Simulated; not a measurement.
# AlGeH₂ (quartet): PBE, BLYP, r2SCAN, B97M-V, PBE0, B3LYP over vertical spin and charge gaps and displaced geometries, cc-pVDZ

How well do these functionals follow the top wave-function level for AlGeH₂ (quartet) over vertical spin and charge gaps and displaced geometries?

Program: an electronic-structure code, Gaussian basis. Level of theory: cc-pVDZ, all electrons in the functionals. These are calculated values, not measurements.

The runs, in order: PBE, BLYP, r2SCAN, B97M-V, PBE0, B3LYP, at charge 0, quartet; charge 0, doublet; charge 0, sextet; charge 1, triplet; charge 1, quintet; displaced geometry v1; displaced geometry v2 (not every functional at every point).

23 further runs of the same task are left out: 2 for a known fault of the program, 9 that didn't finish, 12 set aside as unsound or not needed.

**1. The geometry**

The geometry is a PBE0/def2-TZVP stationary point (not a proven minimum). No spin-orbit coupling is included. The filled d shell of Ge may be among the frozen orbitals whatever the setting's name suggests; the logs give the count.

4 atoms, charge 0, spin multiplicity 4.

Atoms are counted from 1 here; the program's logs count them from 0.

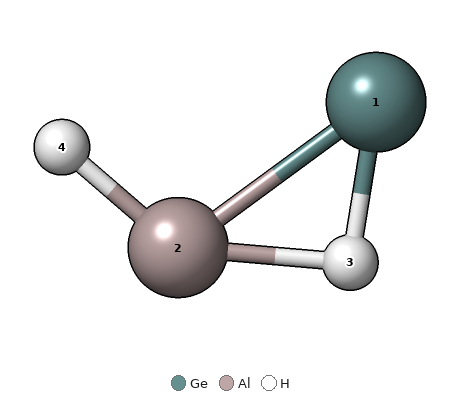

The structure; germanium teal, aluminium light grey, hydrogen white; atoms are numbered from 1 in the order of the file.

No dispersion term is added; B97M-V holds VV10 nonlocal correlation. B3LYP takes the VWN-RPA correlation.

The geometry shown and the zero of energy belong to the point charge 0, quartet. The yardstick, UCCSDT(Q), and other wave-function levels (R restricted, U unrestricted, valence and pair active spaces) come from earlier runs.

**2. PBE, charge 0, quartet**

in.yaml

```yaml
crystal:
  periodic: [false, false, false]
  atoms:
    - {symbol: Ge, position_ang: [0.000000, -0.029427, 0.728639]}
    - {symbol: Al, position_ang: [0.000000, 0.088406, -1.859750]}
    - {symbol: H, position_ang: [0.000000, 1.225864, -0.440379]}
    - {symbol: H, position_ang: [0.000000, -1.471647, -2.287408]}
basis:
  gaussian: {orbitals: cc-pVDZ}
magnetization: {spin_polarized: true, initial_magnetization: 3}
hamiltonian: {xc: {name: PBE}}
output: {orbitals: {seedname: orbitals}}
```

On the command line:

```
dft run in.yaml --threads 1 --pin off --events-out ev --progress --plain --max-ram 2393MiB
```

Output, shortened:

```text
Functional definition: PBE
  name "PBE"
  cite "Perdew, Burke & Ernzerhof, Phys. Rev. Lett. 77, 3865 (1996) doi:10.1103/PhysRevLett.77.3865"
  parent pbe
[...]
596 factors; integrals over basis functions are off by at most 1.1e-3 eV
[...]
mean field -63131.41069100 eV, -2320.0365508871 hartree, gradient 1.2e-5 eV, S^2 3.753502; 0 other end points of the search recorded, 0 dependent functions left out
reference -63131.41072701 eV, -2320.0365522104 hartree; 25, 22 occupied and 30, 33 virtual orbitals, 596 factors
Total energy: -63131.41072701 eV, -2320.0365522104 hartree
```

Wall time 1.9 s (1 thread of Arm Neoverse V1, shared host).

From the report: ⟨S²⟩ of the determinant 3.754 (pure quartet: 3.75).

**3. PBE, charge 0, doublet**

Edit in.yaml of step 2 so:

```diff
@@ -9,3 +9,3 @@
   gaussian: {orbitals: cc-pVDZ}
-magnetization: {spin_polarized: true, initial_magnetization: 3}
+magnetization: {spin_polarized: true, initial_magnetization: 1}
 hamiltonian: {xc: {name: PBE}}
```

The command is unchanged.

Output, shortened:

```text
Functional definition: PBE
  name "PBE"
  cite "Perdew, Burke & Ernzerhof, Phys. Rev. Lett. 77, 3865 (1996) doi:10.1103/PhysRevLett.77.3865"
  parent pbe
[...]
596 factors; integrals over basis functions are off by at most 1.1e-3 eV
[...]
mean field -63131.20512614 eV, -2320.0289965179 hartree, gradient 9.3e-6 eV, S^2 1.755657; 16 other end points of the search recorded, 0 dependent functions left out
reference -63131.20516018 eV, -2320.0289977690 hartree; 24, 23 occupied and 31, 32 virtual orbitals, 596 factors
Total energy: -63131.20516018 eV, -2320.0289977690 hartree
```

Run time: 19 s. Hardware: 1 thread of Arm Neoverse V1, shared host.

From the report: ⟨S²⟩ of the determinant 1.756 (pure doublet: 0.75). The determinant is far from a pure spin state, so its energy mixes those of several spin states (harmless only where they are near-degenerate, as at dissociation).

From charge 0, quartet: +4.7 kcal/mol.

**4. PBE, charge 0, sextet**

Edit in.yaml of step 3 so:

```diff
@@ -9,3 +9,3 @@
   gaussian: {orbitals: cc-pVDZ}
-magnetization: {spin_polarized: true, initial_magnetization: 1}
+magnetization: {spin_polarized: true, initial_magnetization: 5}
 hamiltonian: {xc: {name: PBE}}
```

The command is unchanged.

Output, shortened:

```text
Functional definition: PBE
  name "PBE"
  cite "Perdew, Burke & Ernzerhof, Phys. Rev. Lett. 77, 3865 (1996) doi:10.1103/PhysRevLett.77.3865"
  parent pbe
[...]
596 factors; integrals over basis functions are off by at most 1.1e-3 eV
[...]
mean field -63126.42208544 eV, -2319.8532230141 hartree, gradient 1.4e-5 eV, S^2 8.752082; 9 other end points of the search recorded, 0 dependent functions left out
reference -63126.42212328 eV, -2319.8532244049 hartree; 26, 21 occupied and 29, 34 virtual orbitals, 596 factors
Total energy: -63126.42212328 eV, -2319.8532244049 hartree
```

Wall time 7 s (1 thread of Arm Neoverse V1, shared host).

From the report: ⟨S²⟩ of the determinant 8.752 (pure sextet: 8.75).

From charge 0, quartet: +115.0 kcal/mol.

**5. PBE, charge 1, triplet**

Edit in.yaml of step 4 so:

```diff
@@ -9,3 +9,4 @@
   gaussian: {orbitals: cc-pVDZ}
-magnetization: {spin_polarized: true, initial_magnetization: 5}
+total_charge: 1
+magnetization: {spin_polarized: true, initial_magnetization: 2}
 hamiltonian: {xc: {name: PBE}}
```

Launched as before.

Output, shortened:

```text
Functional definition: PBE
  name "PBE"
  cite "Perdew, Burke & Ernzerhof, Phys. Rev. Lett. 77, 3865 (1996) doi:10.1103/PhysRevLett.77.3865"
  parent pbe
[...]
596 factors; integrals over basis functions are off by at most 1.1e-3 eV
[...]
mean field -63123.85077625 eV, -2319.7587291445 hartree, gradient 1.5e-6 eV, S^2 2.003962; 11 other end points of the search recorded, 0 dependent functions left out
reference -63123.85081359 eV, -2319.7587305165 hartree; 24, 22 occupied and 31, 33 virtual orbitals, 596 factors
Total energy: -63123.85081359 eV, -2319.7587305165 hartree
```

Wall time 11 s (1 thread of Arm Neoverse V1, shared host).

From the report: ⟨S²⟩ of the determinant 2.004 (pure triplet: 2.00).

From charge 0, quartet: +174.3 kcal/mol.

**6. PBE, charge 1, quintet**

Edit in.yaml of step 5 so:

```diff
@@ -10,3 +10,3 @@
 total_charge: 1
-magnetization: {spin_polarized: true, initial_magnetization: 2}
+magnetization: {spin_polarized: true, initial_magnetization: 4}
 hamiltonian: {xc: {name: PBE}}
```

Launched as before.

Output, shortened:

```text
Functional definition: PBE
  name "PBE"
  cite "Perdew, Burke & Ernzerhof, Phys. Rev. Lett. 77, 3865 (1996) doi:10.1103/PhysRevLett.77.3865"
  parent pbe
[...]
596 factors; integrals over basis functions are off by at most 1.1e-3 eV
[...]
mean field -63120.93340743 eV, -2319.6515178177 hartree, gradient 7.7e-6 eV, S^2 6.003262; 3 other end points of the search recorded, 0 dependent functions left out
reference -63120.93344625 eV, -2319.6515192444 hartree; 25, 21 occupied and 30, 34 virtual orbitals, 596 factors
Total energy: -63120.93344625 eV, -2319.6515192444 hartree
```

Run time: 3.3 s. Hardware: 1 thread of Arm Neoverse V1, shared host.

From the report: ⟨S²⟩ of the determinant 6.003 (pure quintet: 6.00).

From charge 0, quartet: +241.6 kcal/mol.

**7. PBE, displaced geometry v1**

in.yaml

```yaml
crystal:
  periodic: [false, false, false]
  atoms:
    - {symbol: Ge, position_ang: [0.000306, -0.025375, 0.732371]}
    - {symbol: Al, position_ang: [-0.000528, 0.076315, -1.867171]}
    - {symbol: H, position_ang: [0.047436, 1.273083, -0.490413]}
    - {symbol: H, position_ang: [-0.055340, -1.487242, -2.307640]}
basis:
  gaussian: {orbitals: cc-pVDZ}
magnetization: {spin_polarized: true, initial_magnetization: 3}
hamiltonian: {xc: {name: PBE}}
output: {orbitals: {seedname: orbitals}}
```

Launched as before.

Output, shortened:

```text
Functional definition: PBE
  name "PBE"
  cite "Perdew, Burke & Ernzerhof, Phys. Rev. Lett. 77, 3865 (1996) doi:10.1103/PhysRevLett.77.3865"
  parent pbe
[...]
597 factors; integrals over basis functions are off by at most 9.6e-4 eV
[...]
mean field -63131.41185296 eV, -2320.0365935884 hartree, gradient 2.4e-5 eV, S^2 3.753726; 0 other end points of the search recorded, 0 dependent functions left out
reference -63131.41188914 eV, -2320.0365949181 hartree; 25, 22 occupied and 30, 33 virtual orbitals, 597 factors
Total energy: -63131.41188914 eV, -2320.0365949181 hartree
```

Wall time 1.9 s (1 thread of Arm Neoverse V1, shared host).

From the report: ⟨S²⟩ of the determinant 3.754 (pure quartet: 3.75).

From charge 0, quartet: 0.0 kcal/mol.

**8. PBE, displaced geometry v2**

in.yaml

```yaml
crystal:
  periodic: [false, false, false]
  atoms:
    - {symbol: Ge, position_ang: [0.044695, -0.030625, 0.725313]}
    - {symbol: Al, position_ang: [-0.120179, 0.095582, -1.851482]}
    - {symbol: H, position_ang: [-0.043559, 1.200616, -0.440291]}
    - {symbol: H, position_ang: [0.039550, -1.552165, -2.269106]}
basis:
  gaussian: {orbitals: cc-pVDZ}
magnetization: {spin_polarized: true, initial_magnetization: 3}
hamiltonian: {xc: {name: PBE}}
output: {orbitals: {seedname: orbitals}}
```

Launched as before.

Output, shortened:

```text
Functional definition: PBE
  name "PBE"
  cite "Perdew, Burke & Ernzerhof, Phys. Rev. Lett. 77, 3865 (1996) doi:10.1103/PhysRevLett.77.3865"
  parent pbe
[...]
596 factors; integrals over basis functions are off by at most 1.3e-3 eV
[...]
mean field -63131.38599002 eV, -2320.0356431427 hartree, gradient 6.0e-5 eV, S^2 3.753939; 0 other end points of the search recorded, 0 dependent functions left out
reference -63131.38602568 eV, -2320.0356444533 hartree; 25, 22 occupied and 30, 33 virtual orbitals, 596 factors
Total energy: -63131.38602568 eV, -2320.0356444533 hartree
```

It took 1.9 s on 1 thread of Arm Neoverse V1, shared host.

From the report: ⟨S²⟩ of the determinant 3.754 (pure quartet: 3.75).

From charge 0, quartet: +0.6 kcal/mol.

**9. BLYP, charge 0, quartet**

in.yaml

```yaml
crystal:
  periodic: [false, false, false]
  atoms:
    - {symbol: Ge, position_ang: [0.000000, -0.029427, 0.728639]}
    - {symbol: Al, position_ang: [0.000000, 0.088406, -1.859750]}
    - {symbol: H, position_ang: [0.000000, 1.225864, -0.440379]}
    - {symbol: H, position_ang: [0.000000, -1.471647, -2.287408]}
basis:
  gaussian: {orbitals: cc-pVDZ}
magnetization: {spin_polarized: true, initial_magnetization: 3}
hamiltonian: {xc: {name: BLYP}}
```

Same command.

Output, shortened:

```text
Functional definition: BLYP
  name "BLYP"
  cite "Becke, Phys. Rev. A 38, 3098 (1988) doi:10.1103/PhysRevA.38.3098"
  cite "Lee, Yang & Parr, Phys. Rev. B 37, 785 (1988) doi:10.1103/PhysRevB.37.785"
[...]
596 factors; integrals over basis functions are off by at most 1.1e-3 eV
[...]
mean field -63145.26445992 eV, -2320.5456675047 hartree, gradient 1.3e-5 eV, S^2 3.753050; 0 other end points of the search recorded, 0 dependent functions left out
reference -63145.26474110 eV, -2320.5456778376 hartree; 25, 22 occupied and 30, 33 virtual orbitals, 596 factors
Total energy: -63145.26474110 eV, -2320.5456778376 hartree
```

Run time: 1.9 s. Hardware: 1 thread of Arm Neoverse V1, shared host.

From the report: ⟨S²⟩ of the determinant 3.753 (pure quartet: 3.75).

**10. BLYP, charge 1, quintet**

Edit in.yaml of step 9 so:

```diff
@@ -9,3 +9,4 @@
   gaussian: {orbitals: cc-pVDZ}
-magnetization: {spin_polarized: true, initial_magnetization: 3}
+total_charge: 1
+magnetization: {spin_polarized: true, initial_magnetization: 4}
 hamiltonian: {xc: {name: BLYP}}
```

The command is unchanged.

Output, shortened:

```text
Functional definition: BLYP
  name "BLYP"
  cite "Becke, Phys. Rev. A 38, 3098 (1988) doi:10.1103/PhysRevA.38.3098"
  cite "Lee, Yang & Parr, Phys. Rev. B 37, 785 (1988) doi:10.1103/PhysRevB.37.785"
[...]
596 factors; integrals over basis functions are off by at most 1.1e-3 eV
[...]
mean field -63134.81937908 eV, -2320.1618178634 hartree, gradient 4.1e-5 eV, S^2 6.004034; 1 other end points of the search recorded, 0 dependent functions left out
reference -63134.81966217 eV, -2320.1618282668 hartree; 25, 21 occupied and 30, 34 virtual orbitals, 596 factors
Total energy: -63134.81966217 eV, -2320.1618282668 hartree
```

It took 2.9 s on 1 thread of Arm Neoverse V1, shared host.

From the report: ⟨S²⟩ of the determinant 6.004 (pure quintet: 6.00).

From charge 0, quartet: +240.9 kcal/mol.

**11. BLYP, displaced geometry v1**

in.yaml

```yaml
crystal:
  periodic: [false, false, false]
  atoms:
    - {symbol: Ge, position_ang: [0.000306, -0.025375, 0.732371]}
    - {symbol: Al, position_ang: [-0.000528, 0.076315, -1.867171]}
    - {symbol: H, position_ang: [0.047436, 1.273083, -0.490413]}
    - {symbol: H, position_ang: [-0.055340, -1.487242, -2.307640]}
basis:
  gaussian: {orbitals: cc-pVDZ}
magnetization: {spin_polarized: true, initial_magnetization: 3}
hamiltonian: {xc: {name: BLYP}}
```

Launched as before.

Output, shortened:

```text
Functional definition: BLYP
  name "BLYP"
  cite "Becke, Phys. Rev. A 38, 3098 (1988) doi:10.1103/PhysRevA.38.3098"
  cite "Lee, Yang & Parr, Phys. Rev. B 37, 785 (1988) doi:10.1103/PhysRevB.37.785"
[...]
597 factors; integrals over basis functions are off by at most 9.6e-4 eV
[...]
mean field -63145.26906302 eV, -2320.5458366653 hartree, gradient 2.1e-5 eV, S^2 3.753180; 0 other end points of the search recorded, 0 dependent functions left out
reference -63145.26934532 eV, -2320.5458470398 hartree; 25, 22 occupied and 30, 33 virtual orbitals, 597 factors
Total energy: -63145.26934532 eV, -2320.5458470398 hartree
```

Wall time 1.8 s (1 thread of Arm Neoverse V1, shared host).

From the report: ⟨S²⟩ of the determinant 3.753 (pure quartet: 3.75).

From charge 0, quartet: -0.1 kcal/mol.

**12. r2SCAN, charge 0, quartet**

in.yaml

```yaml
crystal:
  periodic: [false, false, false]
  atoms:
    - {symbol: Ge, position_ang: [0.000000, -0.029427, 0.728639]}
    - {symbol: Al, position_ang: [0.000000, 0.088406, -1.859750]}
    - {symbol: H, position_ang: [0.000000, 1.225864, -0.440379]}
    - {symbol: H, position_ang: [0.000000, -1.471647, -2.287408]}
basis:
  gaussian: {orbitals: cc-pVDZ}
magnetization: {spin_polarized: true, initial_magnetization: 3}
hamiltonian: {xc: {name: r2SCAN}}
```

The command is unchanged.

Output, shortened:

```text
Functional definition: r2SCAN
  name "r2SCAN"
  cite "Furness, Kaplan, Ning, Perdew & Sun, J. Phys. Chem. Lett. 11, 8208 (2020) doi:10.1021/acs.jpclett.0c02405"
  cite "Furness, Kaplan, Ning, Perdew & Sun, J. Phys. Chem. Lett. 11, 9248 (2020) doi:10.1021/acs.jpclett.0c03077"
  parent r2scan
[...]
596 factors; integrals over basis functions are off by at most 1.1e-3 eV
[...]
mean field -63142.71430666 eV, -2320.4519511006 hartree, gradient 3.4e-5 eV, S^2 3.758798; 0 other end points of the search recorded, 0 dependent functions left out
reference -63142.71431998 eV, -2320.4519515901 hartree; 25, 22 occupied and 30, 33 virtual orbitals, 596 factors
Total energy: -63142.71431998 eV, -2320.4519515901 hartree
```

It took 4.6 s on 1 thread of Arm Neoverse V1, shared host.

From the report: ⟨S²⟩ of the determinant 3.759 (pure quartet: 3.75).

**13. r2SCAN, charge 0, doublet**

Edit in.yaml of step 12 so:

```diff
@@ -9,3 +9,3 @@
   gaussian: {orbitals: cc-pVDZ}
-magnetization: {spin_polarized: true, initial_magnetization: 3}
+magnetization: {spin_polarized: true, initial_magnetization: 1}
 hamiltonian: {xc: {name: r2SCAN}}
```

Launched as before.

Output, shortened:

```text
Functional definition: r2SCAN
  name "r2SCAN"
  cite "Furness, Kaplan, Ning, Perdew & Sun, J. Phys. Chem. Lett. 11, 8208 (2020) doi:10.1021/acs.jpclett.0c02405"
  cite "Furness, Kaplan, Ning, Perdew & Sun, J. Phys. Chem. Lett. 11, 9248 (2020) doi:10.1021/acs.jpclett.0c03077"
  parent r2scan
[...]
596 factors; integrals over basis functions are off by at most 1.1e-3 eV
[...]
mean field -63142.52550656 eV, -2320.4450128253 hartree, gradient 3.7e-5 eV, S^2 1.764564; 10 other end points of the search recorded, 0 dependent functions left out
reference -63142.52551982 eV, -2320.4450133123 hartree; 24, 23 occupied and 31, 32 virtual orbitals, 596 factors
Total energy: -63142.52551982 eV, -2320.4450133123 hartree
```

Wall time 27 s (1 thread of Arm Neoverse V1, shared host).

From the report: ⟨S²⟩ of the determinant 1.765 (pure doublet: 0.75). The determinant is far from a pure spin state, so its energy mixes those of several spin states (harmless only where they are near-degenerate, as at dissociation).

From charge 0, quartet: +4.4 kcal/mol.

**14. r2SCAN, charge 0, sextet**

Edit in.yaml of step 13 so:

```diff
@@ -9,3 +9,3 @@
   gaussian: {orbitals: cc-pVDZ}
-magnetization: {spin_polarized: true, initial_magnetization: 1}
+magnetization: {spin_polarized: true, initial_magnetization: 5}
 hamiltonian: {xc: {name: r2SCAN}}
```

Same command.

Output, shortened:

```text
Functional definition: r2SCAN
  name "r2SCAN"
  cite "Furness, Kaplan, Ning, Perdew & Sun, J. Phys. Chem. Lett. 11, 8208 (2020) doi:10.1021/acs.jpclett.0c02405"
  cite "Furness, Kaplan, Ning, Perdew & Sun, J. Phys. Chem. Lett. 11, 9248 (2020) doi:10.1021/acs.jpclett.0c03077"
  parent r2scan
[...]
596 factors; integrals over basis functions are off by at most 1.1e-3 eV
[...]
mean field -63137.85572200 eV, -2320.2734014078 hartree, gradient 2.6e-5 eV, S^2 8.755510; 9 other end points of the search recorded, 0 dependent functions left out
reference -63137.85573563 eV, -2320.2734019086 hartree; 26, 21 occupied and 29, 34 virtual orbitals, 596 factors
Total energy: -63137.85573563 eV, -2320.2734019086 hartree
```

Run time: 15 s. Hardware: 1 thread of Arm Neoverse V1, shared host.

From the report: ⟨S²⟩ of the determinant 8.756 (pure sextet: 8.75).

From charge 0, quartet: +112.0 kcal/mol.

**15. r2SCAN, charge 1, triplet**

Edit in.yaml of step 14 so:

```diff
@@ -9,3 +9,4 @@
   gaussian: {orbitals: cc-pVDZ}
-magnetization: {spin_polarized: true, initial_magnetization: 5}
+total_charge: 1
+magnetization: {spin_polarized: true, initial_magnetization: 2}
 hamiltonian: {xc: {name: r2SCAN}}
```

Launched as before.

Output, shortened:

```text
Functional definition: r2SCAN
  name "r2SCAN"
  cite "Furness, Kaplan, Ning, Perdew & Sun, J. Phys. Chem. Lett. 11, 8208 (2020) doi:10.1021/acs.jpclett.0c02405"
  cite "Furness, Kaplan, Ning, Perdew & Sun, J. Phys. Chem. Lett. 11, 9248 (2020) doi:10.1021/acs.jpclett.0c03077"
  parent r2scan
[...]
596 factors; integrals over basis functions are off by at most 1.1e-3 eV
[...]
mean field -63134.96173929 eV, -2320.1670495050 hartree, gradient 1.3e-6 eV, S^2 2.009792; 10 other end points of the search recorded, 0 dependent functions left out
reference -63134.96175354 eV, -2320.1670500284 hartree; 24, 22 occupied and 31, 33 virtual orbitals, 596 factors
Total energy: -63134.96175354 eV, -2320.1670500284 hartree
```

It took 32 s on 1 thread of Arm Neoverse V1, shared host.

From the report: ⟨S²⟩ of the determinant 2.010 (pure triplet: 2.00).

From charge 0, quartet: +178.8 kcal/mol.

**16. r2SCAN, charge 1, quintet**

Edit in.yaml of step 15 so:

```diff
@@ -10,3 +10,3 @@
 total_charge: 1
-magnetization: {spin_polarized: true, initial_magnetization: 2}
+magnetization: {spin_polarized: true, initial_magnetization: 4}
 hamiltonian: {xc: {name: r2SCAN}}
```

The command is unchanged.

Output, shortened:

```text
Functional definition: r2SCAN
  name "r2SCAN"
  cite "Furness, Kaplan, Ning, Perdew & Sun, J. Phys. Chem. Lett. 11, 8208 (2020) doi:10.1021/acs.jpclett.0c02405"
  cite "Furness, Kaplan, Ning, Perdew & Sun, J. Phys. Chem. Lett. 11, 9248 (2020) doi:10.1021/acs.jpclett.0c03077"
  parent r2scan
[...]
596 factors; integrals over basis functions are off by at most 1.1e-3 eV
[...]
mean field -63132.26459434 eV, -2320.0679312561 hartree, gradient 7.3e-6 eV, S^2 6.008278; 3 other end points of the search recorded, 0 dependent functions left out
reference -63132.26460842 eV, -2320.0679317734 hartree; 25, 21 occupied and 30, 34 virtual orbitals, 596 factors
Total energy: -63132.26460842 eV, -2320.0679317734 hartree
```

It took 8 s on 1 thread of Arm Neoverse V1, shared host.

From the report: ⟨S²⟩ of the determinant 6.008 (pure quintet: 6.00).

From charge 0, quartet: +241.0 kcal/mol.

**17. r2SCAN, displaced geometry v1**

in.yaml

```yaml
crystal:
  periodic: [false, false, false]
  atoms:
    - {symbol: Ge, position_ang: [0.000306, -0.025375, 0.732371]}
    - {symbol: Al, position_ang: [-0.000528, 0.076315, -1.867171]}
    - {symbol: H, position_ang: [0.047436, 1.273083, -0.490413]}
    - {symbol: H, position_ang: [-0.055340, -1.487242, -2.307640]}
basis:
  gaussian: {orbitals: cc-pVDZ}
magnetization: {spin_polarized: true, initial_magnetization: 3}
hamiltonian: {xc: {name: r2SCAN}}
output: {forces: true}
```

Same command.

Output:

```text
Functional definition: r2SCAN
  name "r2SCAN"
  cite "Furness, Kaplan, Ning, Perdew & Sun, J. Phys. Chem. Lett. 11, 8208 (2020) doi:10.1021/acs.jpclett.0c02405"
  cite "Furness, Kaplan, Ning, Perdew & Sun, J. Phys. Chem. Lett. 11, 9248 (2020) doi:10.1021/acs.jpclett.0c03077"
  parent r2scan
  parameter k0 = 0.174
  parameter k1 = 0.065
  parameter a1 = 4.9479
  exchange = r2scan_x(k0 = k0, k1 = k1, a1 = a1)
  correlation = r2scan_c
597 factors; integrals over basis functions are off by at most 9.6e-4 eV
mean field evaluation 1: about -63142.0375 eV, gradient 7.9e0 eV
mean field evaluation 2: about -63142.3939 eV, gradient 5.2e0 eV
mean field evaluation 4: about -63142.6856 eV, gradient 1.0e0 eV
mean field evaluation 8: about -63142.6983 eV, gradient 2.1e-2 eV
mean field evaluation 16: about -63142.6983 eV, gradient 4.4e-5 eV
mean field -63142.69832412 eV, -2320.4513637533 hartree, gradient 4.4e-5 eV, S^2 3.759157; 0 other end points of the search recorded, 0 dependent functions left out
the calculation of the forces begins
reference -63142.69833747 eV, -2320.4513642438 hartree; 25, 22 occupied and 30, 33 virtual orbitals, 597 factors
Total energy: -63142.69833747 eV, -2320.4513642438 hartree
Atom 0 at     0.000306    -0.025375     0.732371 Å, force     0.011629     0.318242    -0.226389 eV/Å
Atom 1 at    -0.000528     0.076315    -1.867171 Å, force     0.002008     0.070365    -0.080634 eV/Å
Atom 2 at     0.047436     1.273083    -0.490413 Å, force    -0.012583    -0.351830     0.295663 eV/Å
Atom 3 at    -0.055340    -1.487242    -2.307640 Å, force    -0.001054    -0.036777     0.011361 eV/Å
Dipole moment:     0.003230     0.093520    -0.062502 e Å
```

It took 5.5 s on 1 thread of Arm Neoverse V1, shared host.

From the report: ⟨S²⟩ of the determinant 3.759 (pure quartet: 3.75).

From charge 0, quartet: +0.4 kcal/mol.

(Continued in part 2 of 3.)
